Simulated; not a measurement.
MgMnSb₂O₆

Space group P1; spin-polarised. Net moment 5.0 μB in the 10-atom cell of the calculation; other magnetic orders weren't tried. Effective Hubbard U: 3.9 eV on Mn d. The cell comes from a database of computed structures, not from a measurement.

Input

```
crystal:
  lattice:
    - [5.4299054595, 0.0, 0.0]
    - [-0.3143198271, 5.5635656491, 0.0]
    - [-2.017487694, -2.4329356523, 4.6209682003]
  atoms:
    - { symbol: Mg, position: [0.89984049, 0.33474977, 0.39369522] }
    - { symbol: Mn, position: [0.10609269, 0.92895514, 0.86625422], spin: 4.0 }
    - { symbol: Sb, position: [0.44249725, 0.71042259, 0.33513884] }
    - { symbol: Sb, position: [0.49738417, 0.34620733, 0.69890066] }
    - { symbol: O, position: [0.33685541, 0.00761368, 0.67885743] }
    - { symbol: O, position: [0.20946953, 0.21917155, 0.27959958] }
    - { symbol: O, position: [0.23312268, 0.56027331, 0.77918484] }
    - { symbol: O, position: [0.71940589, 0.09254705, 0.51802558] }
    - { symbol: O, position: [0.71478103, 0.62644476, 0.64899501] }
    - { symbol: O, position: [0.71555086, 0.49861283, 0.12634663] }
magnetization:
  spin_polarized: true
basis:
  ecutwfc: 500
  fft_grid_basis: typed
kpoints:
  mp_grid: { grid: [6, 6, 6] }
hamiltonian:
  xc: pbe
  hubbard: { sites: [{ species: Mn, l: d, u_eff: 3.9 }] }
  pseudopotentials: { kind: paw }
scf:
  occupations: { method: gaussian, width: 0.05 }
output:
  forces: true
  stress: true
  eigenvalues: true
  bader: true
  write_density: true
  volumetric_format: npy
  populations: true
  elf: true
```

Run with:

```sh
dft run input.yaml --threads 2 --pin off --max-ram 4096MiB --backend cpu --events-out ev --progress --plain --runs-dir out
```

The picture shows the conventional cell (a = 5.43 Å, b = 5.57 Å, c = 5.60 Å, α = 114.43°, β = 111.12°, γ = 93.23°).

All numbers below come from DFT PBE+U, scalar-relativistic, plane waves, PAW.

What will a map of ρ − Σ ρ(atoms) show?

Answer. O–Sb (1.98 Å): Δρ is +0.06 e/Å³ at the midpoint (close to a masked core, so read it with care).
Mn–O (2.03 Å): Δρ is +0.04 e/Å³ at the midpoint (close to a masked core, so read it with care).
Mg–O (2.05 Å): Δρ is +0.07 e/Å³ at the midpoint (close to a masked core, so read it with care).
Mg–Sb (3.06 Å): Δρ is −0.03 e/Å³ at the midpoint.
Over the whole cell, outside the masked cores, the largest gain lies at the edge of the masked core of O, and the largest loss lies at the edge of the masked core of Sb.
The rearranged charge, half the integral of |Δρ|, is about 0.30 e an atom.
Bader charges: Mg +1.73, Mn +1.48, Sb +1.87 to +2.82 and O −1.37 to −1.27 e.

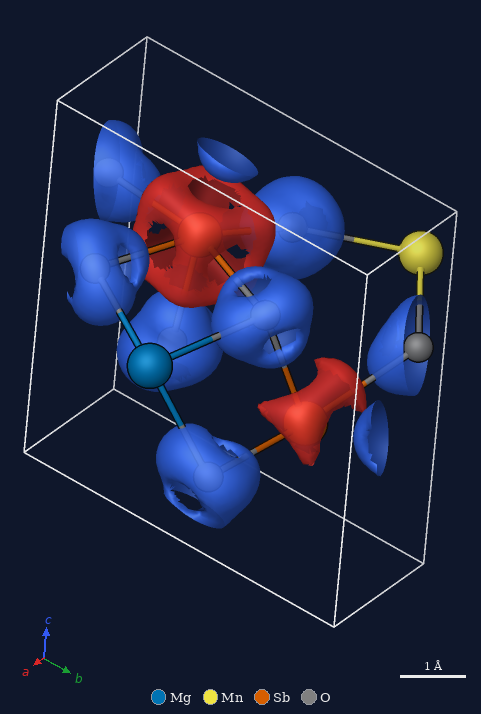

Computed deformation density: blue surfaces at +0.1 and red ones at −0.1 e/Å³, in the conventional cell seen slightly off an axis (the regions close to the nuclei are left out).

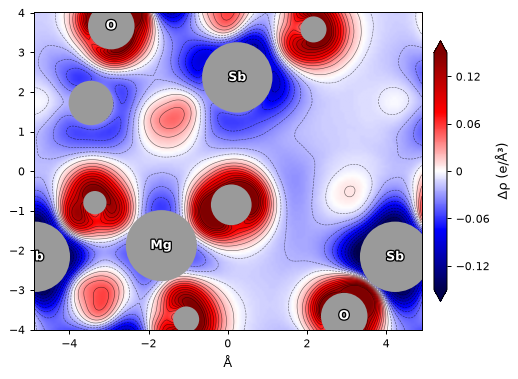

Computed deformation density: a map on the (111) plane of the conventional cell, with grey discs over the atomic cores.

Cores are masked to 0.9 Å (Mg), 0.9 Å (Mn), 0.9 Å (Sb) and 0.6 Å (O).

Core electrons are frozen (PAW), so the fields are smoothed inside the atomic spheres.

Time and hardware: the run behind this (10 atoms in its input) took 9.5 min (wall time) on 2 threads of AMD EPYC (Zen 3), with a peak memory of 2 GiB. The host was shared with other jobs. The program was a development build.
